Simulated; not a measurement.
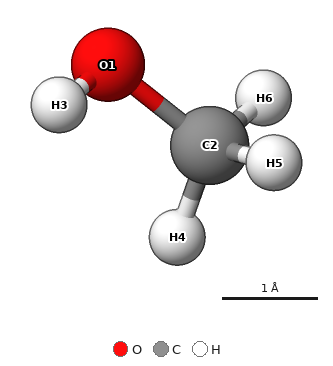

**Figure 1.** The structure (ball-and-stick view, seen at an oblique angle; atoms are numbered from 1 in the order of the input).

Single-point calculation, with input and output: CH₄O

- system: CH₄O
- method: RKS PBE0-D4/def2-TZVPP

The geometry comes from this level: PBE0-D4/def2-TZVP.

Input file:
```yaml
crystal:
  periodic: [false, false, false]
  atoms:
    - {symbol: O, position_ang: [-0.164989, -0.650076, -0.006616]}
    - {symbol: C, position_ang: [1.008229, -0.670991, 0.773312]}
    - {symbol: H, position_ang: [0.053525, -0.944049, -0.893175]}
    - {symbol: H, position_ang: [1.780565, 0.004679, 0.385104]}
    - {symbol: H, position_ang: [1.434724, -1.678114, 0.860179]}
    - {symbol: H, position_ang: [0.733731, -0.332391, 1.772828]}
basis:
  gaussian: {orbitals: def2-TZVPP}
hamiltonian: {xc: pbe0, dispersion: d4}
output: {orbitals: {seedname: orbitals}}
```

Run as:
```bash
dft run in.yaml --threads 4 --pin off --events-out ev --progress --plain --max-ram 9574MiB
```

The program's output:
```
Functional definition: PBE0
  name "PBE0"
  cite "Adamo & Barone, J. Chem. Phys. 110, 6158 (1999) doi:10.1063/1.478522"
  cite "Perdew, Burke & Ernzerhof, Phys. Rev. Lett. 77, 3865 (1996) doi:10.1103/PhysRevLett.77.3865"
  parent pbe
  parameter a = 0.25
  parameter kappa = 0.804
  parameter beta = 0.06672455060314922
  exchange = (1 - a)*pbe_x(kappa = kappa, mu = beta*pi^2/3) + a*exact_x
  correlation = pbe_c(beta = beta)
567 factors; their error is unknown
mean field evaluation 1: about -3142.3757 eV, gradient 4.8e1 eV
mean field evaluation 2: about -3139.4328 eV, gradient 6.3e1 eV
mean field evaluation 4: about -3146.7129 eV, gradient 2.2e0 eV
mean field evaluation 8: about -3146.7213 eV, gradient 3.0e-2 eV
mean field -3146.72130034 eV, -115.6398748631 hartree, gradient 2.2e-5 eV, S^2 0.000000; 0 other end points of the search recorded, 0 dependent functions left out
reference -3146.72132347 eV, -115.6398757131 hartree; 9, 9 occupied and 109, 109 virtual orbitals, 567 factors
Total energy: -3146.75489688 eV, -115.6411095133 hartree
```

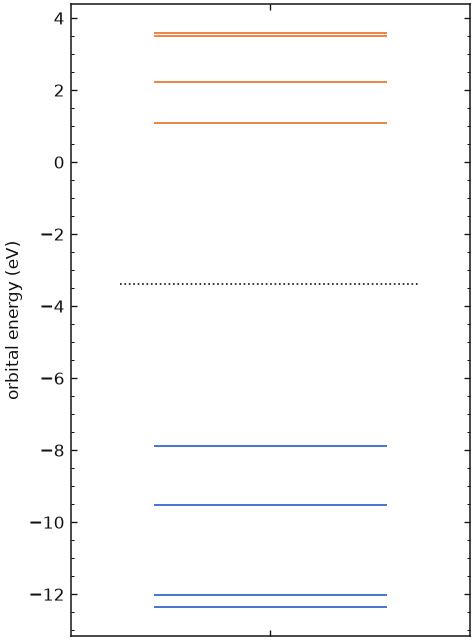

**Figure 2.** Orbital energies near the frontier; the dotted line parts filled from empty levels, and levels within 0.02 eV of each other stand side by side. Highest filled −7.89 eV, lowest empty 1.10 eV, 8.99 eV apart.

Summary:

| quantity | value |
| --- | --- |
| outcome | converged |
| total energy | −3146.7549 eV |
| mean-field energy | −3146.7213 eV |
| dispersion energy | −0.0336 eV |
| SCF solution under orbital rotations | stable |
| HOMO | −7.89 eV |
| LUMO | 1.10 eV |
| hardware | 4 threads of Arm Neoverse V1, 23 GiB of memory available, shared host |
| peak memory | 0.51 GiB |
